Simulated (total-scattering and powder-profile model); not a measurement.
# Distances between atoms in In₂O₃: the function G(r)

In₂O₃ (space group R3̄c, No. 167), a = 5.487 Å and c = 14.510 Å. G(r) = 4πr(ρ(r) − ρ₀) was simulated for X-rays from the atoms' positions and thermal motion, cut at Q = 30 Å⁻¹ as a measurement would be.

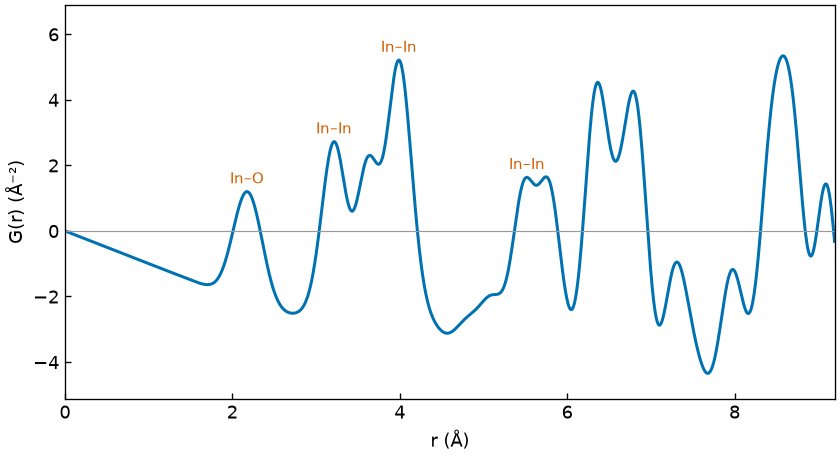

In–O pairs make the first peak, at 2.18 Å. In the structure In has three O neighbours at 2.12 Å. In–O pairs at 2.26 Å lie under the same peak or beside it. Next come O–O pairs at 2.83 to 2.94 Å. Below the first distance there are no pairs, so G(r) falls along −4πρ₀r, here with ρ₀ = 0.079 atoms/Å³. With X-rays a pair counts by the product of its electrons: In–In weighs 38 times as much as O–O.

```
 pair  distance (Å)  neighbours per first atom
 In–O          2.12                          3
 In–O          2.26                          3
  O–O  2.83 to 2.94                          4
  O–O          3.10                          4
In–In  3.11 to 3.24                          4
  O–O          3.35                          4
In–In          3.61                          3
```
